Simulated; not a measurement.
# Single-point calculation of InGaP$_{2}$

System: InGaP$_{2}$ (R3m, 4 atoms in the cell).
Method: DFT PBE, scalar-relativistic, plane waves, PAW, no spin polarisation.

The structure derives from a Materials Project entry. Figures and captions count atoms from 1; the log counts them from 0 in places.

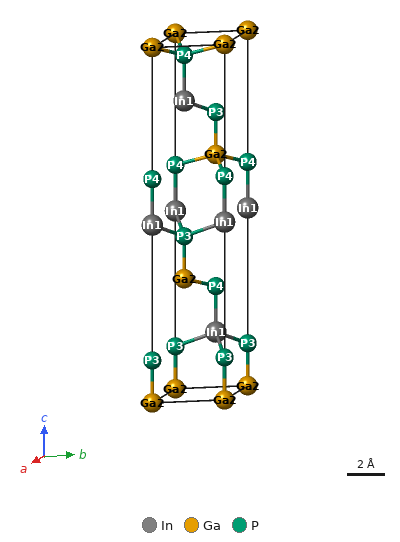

Fig. 1: The structure as given in the input (ball-and-stick view of the cell 3 times as large as that of the calculation, set on its symmetry axes, seen slightly off an axis; atoms are numbered from 1 in the order of the input). Near neighbours in the crystal (not all of them lie inside the picture): In has 4 P at 2.53 to 2.58 Å; Ga has 4 P at 2.38 to 2.45 Å; P has 1 Ga at 2.38 Å and 3 In at 2.53 Å; P has 3 Ga at 2.45 Å and 1 In at 2.58 Å.

**Input**
```yaml
crystal:
  lattice:
    - [2.0266682651, 1.1700974684, 6.6453271668]
    - [-2.0266682651, 1.1700974684, 6.6453271668]
    - [0.0, -2.3401949368, 6.6453271668]
  atoms:
    - { symbol: In, position: [0.5005253628, 0.5005253628, 0.5005253628] }
    - { symbol: Ga, position: [0.0002193289, 0.0002193289, 0.0002193289] }
    - { symbol: P, position: [0.1194909244, 0.1194909244, 0.1194909244] }
    - { symbol: P, position: [0.629763384, 0.629763384, 0.629763384] }
basis:
  ecutwfc: 420
kpoints:
  mp_grid: { grid: [12, 12, 12] }
hamiltonian:
  xc: pbe
scf:
  occupations: { method: gaussian, width: 0.05 }
output:
  forces: true
  stress: true
  eigenvalues: true
  write_density: true
  write_potential: true
  elf: true
  volumetric_format: npy
```

Machine: 1 thread of AMD EPYC (Zen 3), 32 GiB of memory available, shared host.

Command:
```bash
dft run input.yaml --threads 1 --pin off --max-ram 2048MiB --backend cpu --events-out ev --progress --plain --runs-dir out
```

**Log**
```
basis.fft_grid_basis auto: the FFT boxes are laid along the combinations [[1, -1, 0], [0, 1, 0], [0, -1, 1]] of the cell's own vectors, 4.053, 7.045 and 4.053 Å long. The dense box has 30×48×30 points. Along the cell's own vectors, as sized, it would have 48×48×48, 2.56 times as many. Of the 6 symmetry operations that the crystal satisfies within crystal.symmetry.tolerance (time reversal apart; of a slab, those that keep its plane) the dense box along the cell's own vectors carries 6, and the one as laid loses 4 of those. basis.fft_grid_basis: typed keeps the cell's own vectors: state it where this run's energies or levels are differenced outside the engine with another run's, or held beside a run that keeps those vectors. Those combinations have planes normal to reciprocal vector 3, as the cell's own vectors have. Each planar average written beside output.write_density, output.write_potential has a row for each plane of the box: 30. The volumetric files lie along those combinations, not along the cell's own vectors: a cube or XSF file states them, and fields.json those of NumPy files.
Engine: dft, x86_64-unknown-linux-gnu
Pseudopotentials: kind: paw
Pseudopotential: In, paw, valence charge 13, recommended cutoff 420 eV (normal), In.paw
Pseudopotential: Ga, paw, valence charge 13, recommended cutoff 420 eV (normal), Ga.paw
Pseudopotential: P, paw, valence charge 5, recommended cutoff 420 eV (normal), P.paw
Functional definition: PBE
  parameter kappa = 0.804
  parameter beta = 0.06672455060314922
  exchange = pbe_x(kappa = kappa, mu = beta*pi^2/3)
  correlation = pbe_c(beta = beta)
Crystal: 4 atoms, lattice volume = 94.552 Å³
Basis set: ecut = 420 eV, 1853 PW (Γ), FFT grids on a1−a2, a2, −a2+a3, exchange–correlation on 60×96×60 points (8 copies of the dense FFT grid, shifted against one another)
Bands: 22, of which v1, the nominal top of the filled ones, is band 18 counted from 1 (17 counted from 0)
Symmetry: 6 space group operations
Space group: R3m (ITA 160), of the structure as read, at distance tolerance 4.6e-5 Å
k-points: 189 of 1728 (time reversal used)
Non-local potential: In, projectors of the file, l = 0: 2, l = 1: 2, l = 2: 2, l = 3: 2
Non-local potential: Ga, projectors of the file, l = 0: 2, l = 1: 2, l = 2: 3, l = 3: 1
Non-local potential: P, projectors of the file, l = 0: 2, l = 1: 2, l = 2: 2
PAW form: soft (Blöchl's): semilocal exchange-correlation on the pseudo side does not see the compensation charge
PAW one-centre angular grid: In, 590 points (default); XC on 64 Gauss nodes
PAW one-centre angular grid: Ga, 590 points (default); XC on 64 Gauss nodes
PAW one-centre angular grid: P, 110 points (default); XC on 64 Gauss nodes
Initial density: superposition of atomic densities (neutral atoms: chi_scale 0, normalization atom), corrected by the library's trained network
Initial wavefunctions: pseudopotential atomic-orbital guess
Functional: x = pbe(κ = 0.804, μ = 0.2195149727645171), c = pbe(β = 0.06672455060314922)
SCF iter   1: F=—  HF=-10893.427849 eV  |F-HF|=—  |Δ(HF+E_count)|=         —  Δρ=1.75e-3  dr2=7.28e-3  ethr=1.77e-3  ⟨swp⟩=6.6  Hψ=21680  notcnv=0
preconditioner: auto → Resta (q_TF=auto, 2.323 Å⁻¹)  ε∞=3.9  [insulator: Δε(μ)=0.562 eV  Ē_g=13.437 eV  σ=0.050 eV  W_gap=1.00  n_scr=22 (ndim 8)  ℏωp=22.9 eV  f_vac=0.020  D(μ)=0.00/eV (n_scr^D=0)  ε∞_Penn≈3.9]
SCF iter   2: F=—  HF=-10893.422861 eV  |F-HF|=—  |Δ(HF+E_count)|=   4.99e-3  Δρ=9.81e-4  dr2=1.36e-3  ethr=2.02e-5  ⟨swp⟩=2.0  Hψ=9255  notcnv=0
SCF iter   3: F=—  HF=-10893.422692 eV  |F-HF|=—  |Δ(HF+E_count)|=   1.69e-4  Δρ=4.14e-4  dr2=2.78e-4  ethr=3.79e-6  ⟨swp⟩=2.0  Hψ=7469  notcnv=0
SCF iter   4: F=—  HF=-10893.422711 eV  |F-HF|=—  |Δ(HF+E_count)|=   1.96e-5  Δρ=1.90e-4  dr2=5.38e-5  ethr=7.71e-7  ⟨swp⟩=2.0  Hψ=7573  notcnv=0
SCF iter   5: F=—  HF=-10893.422741 eV  |F-HF|=—  |Δ(HF+E_count)|=   3.01e-5  Δρ=7.69e-5  dr2=8.64e-6  ethr=1.49e-7  ⟨swp⟩=3.0  Hψ=7814  notcnv=0
SCF iter   6: F=—  HF=-10893.422754 eV  |F-HF|=—  |Δ(HF+E_count)|=   1.22e-5  Δρ=2.40e-5  dr2=8.12e-7  ethr=2.40e-8  ⟨swp⟩=2.0  Hψ=7621  notcnv=0
SCF iter   7: F=-10893.422755 eV  HF=-10893.422755 eV  |F-HF|=3.43e-8  |Δ(HF+E_count)|=   1.43e-6  Δρ=7.00e-6  dr2=6.27e-8  ethr=2.78e-10  ⟨swp⟩=9.4  Hψ=34751  notcnv=0
SCF 1 converged in 7 iterations: F = -10893.422755 eV  dr2 = 6.27e-8
  greatest PAW one-centre occupation: 0.994 electrons in one spin orbital (limit 2), on the Ga atom at site 1 (counted from 0), in its partial waves of l = 2
SCF converged after 7 iterations
Free energy (F): -10893.422755 eV
Harris-Foulkes:  -10893.422755 eV  (|F-HF|=3.43e-8)
Internal energy: -10893.422755 eV  (E = F + TS)
E sigma→0 (E₀):  -10893.422755 eV
Fermi energy:    6.908689 eV
--- Per-component energies (eV) ---
  E_band       = -125.169910
  E_kinetic    = 497.410462
  E_local      = -3666.022603  (includes V_loc(G=0)·N_el)
  E_nonlocal   = 860.350913
  E_hartree    = 1596.354802
  E_xc         = -406.086246
  E_vxc        = -277.184455  (∫ρ·V_xc dr)
  E_paw        = -7284.127451  (= ΣΔE_a)
  E_vpaw       = -732.438610  (= ΣTr[D̂ρ^β])
  E_aug_tail   = -0.000078  (compensation charges beyond the density's cutoff)
  E_ewald      = -2491.302554
  E_smearing   = -0.000000  (= −TS)
  E_closure    = -0.000000  (closes the sum)
  Σ components = -10893.422755   (vs F -10893.422755, Δ=0.00e0)
--- Forces (eV/Å), atoms counted from 1 ---
  atom   1  In     0.00000000    -0.00000000    -0.00047685
  atom   2  Ga     0.00000000    -0.00000000    -0.00090478
  atom   3  P      0.00000000     0.00000000     0.00191373
  atom   4  P      0.00000000    -0.00000000    -0.00055474
  max |Σ_I F_I| component: 2.26e-5 eV/Å
--- Stress (GPa, compression-positive) ---
        0.004215       0.000000       0.000000
        0.000000       0.004215       0.000000
        0.000000       0.000000       0.008879
  P = ⅓ Tr σ = 0.0058 GPa (0.058 kbar)
--- Band table (eV; the first three rows and the last of 189) ---
  k-point 0: bands = ["-8.0537", "-7.9968", "-7.9968", "-7.9385", "-7.9385", "-7.5712", "-7.5148", "-7.5148", "-7.3760", "-7.3760", "-5.1601", "-3.3772", "0.5501", "5.4761", "5.4761", "6.4395", "6.6400", "6.6400", "7.1741", "8.2491", "10.4466", "10.4466"]
  k-point 1: bands = ["-8.0530", "-7.9989", "-7.9951", "-7.9393", "-7.9383", "-7.5732", "-7.5161", "-7.5102", "-7.3787", "-7.3755", "-5.0865", "-3.3283", "0.5945", "4.9019", "5.3895", "5.8691", "6.3741", "6.4884", "7.8534", "8.6905", "10.3323", "10.6674"]
  k-point 2: bands = ["-8.0517", "-8.0044", "-7.9905", "-7.9413", "-7.9376", "-7.5847", "-7.5134", "-7.4981", "-7.3855", "-7.3736", "-4.8707", "-3.1908", "0.7047", "3.9527", "4.7740", "5.1759", "6.0615", "6.1304", "8.5821", "9.3160", "10.1545", "11.0144"]
  k-point 188: bands = ["-8.0516", "-7.9961", "-7.9961", "-7.9379", "-7.9379", "-7.5769", "-7.5159", "-7.5159", "-7.3764", "-7.3764", "-4.6219", "-4.3098", "2.7558", "3.0850", "5.6841", "5.6841", "6.2722", "6.2722", "7.7772", "8.9783", "10.9158", "10.9158"]
```

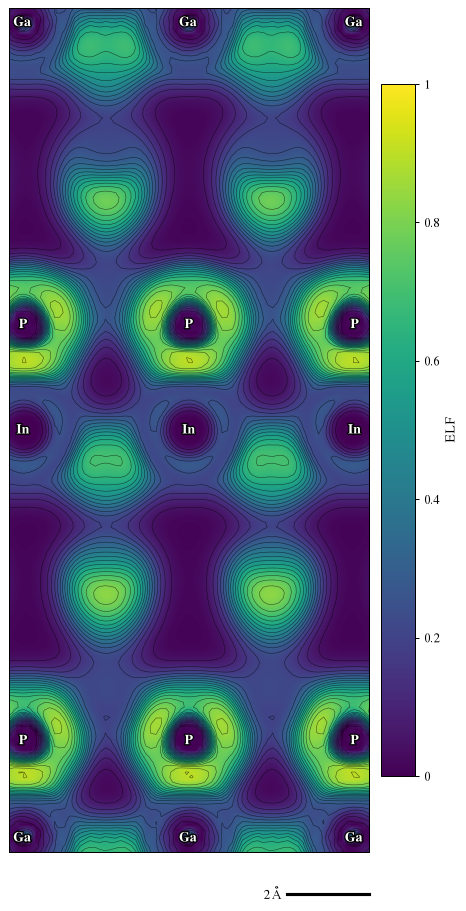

Fig. 2: Electron localisation function on the (100) plane of the conventional cell. Atoms in the plane: In, Ga and P. Ga–P (2.38 Å): the ELF peaks at about 0.90 between the atoms, as expected for localised, shared-pair bonding. In–P (2.58 Å): the ELF is about 0.55 at the midpoint. The strong features right at Ga lie inside the PAW spheres (semicore, d or f shells) and say nothing about bonding. Core electrons are frozen (PAW), so the fields are smoothed inside the atomic spheres.

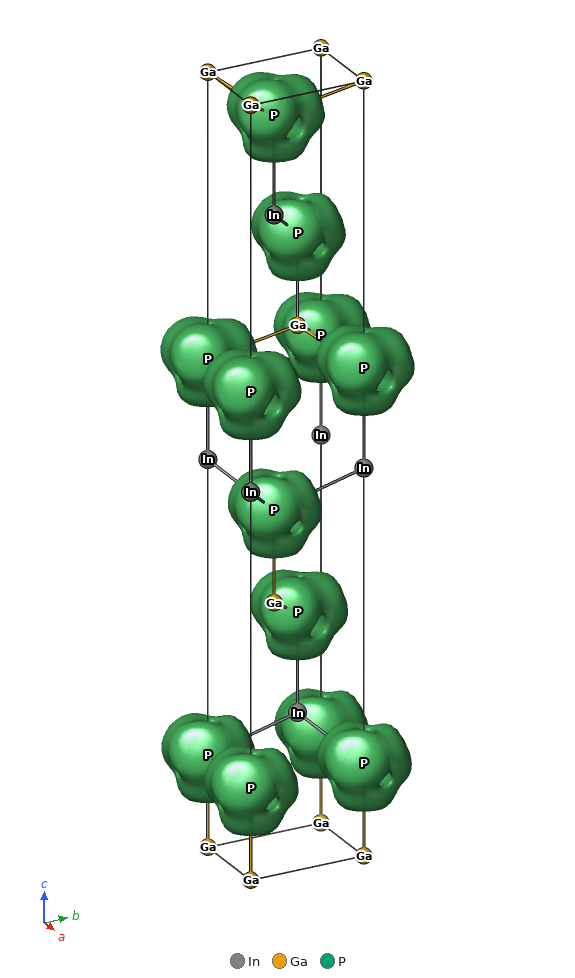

Fig. 3: Isosurface of the ELF at 0.75 (green), seen slightly off an axis. Core shells and regions of very low density are left out. Sticks mark near contacts. The outline is the cell set on symmetry axes. Along the contacts the grid gives the following. In–P (2.53 Å): the ELF is about 0.55 at the midpoint.

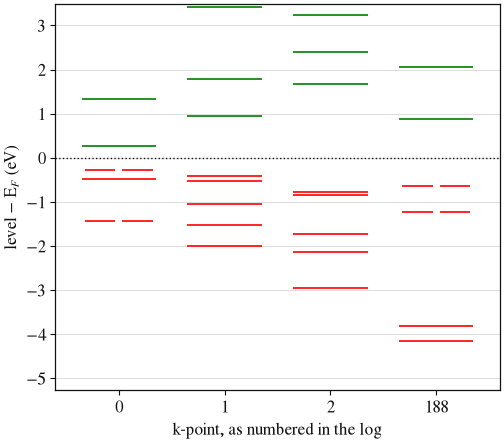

Fig. 4: Kohn–Sham levels near the Fermi level (dotted) at the few k-points that the log prints; levels within 0.02 eV of each other stand side by side. Among these points the highest filled and lowest empty levels are 0.53 eV apart, which is the gap on the mesh.

**Results in brief**

```json
{"quantity": "outcome", "value": "converged"}
{"quantity": "space group (tolerance 0.01 Å)", "value": "R3m (160)"}
{"quantity": "electrons treated", "value": "36"}
{"quantity": "free energy", "value": "−10893.4228 eV"}
{"quantity": "Fermi energy", "value": "6.909 eV"}
{"quantity": "gap on the k-point mesh", "value": "0.53 eV"}
{"quantity": "pressure", "value": "0.01 GPa"}
{"quantity": "largest force (length of the vector)", "value": "0.002 eV/Å"}
{"quantity": "wall time", "value": "43 s"}
{"quantity": "peak memory", "value": "0.64 GiB"}
```
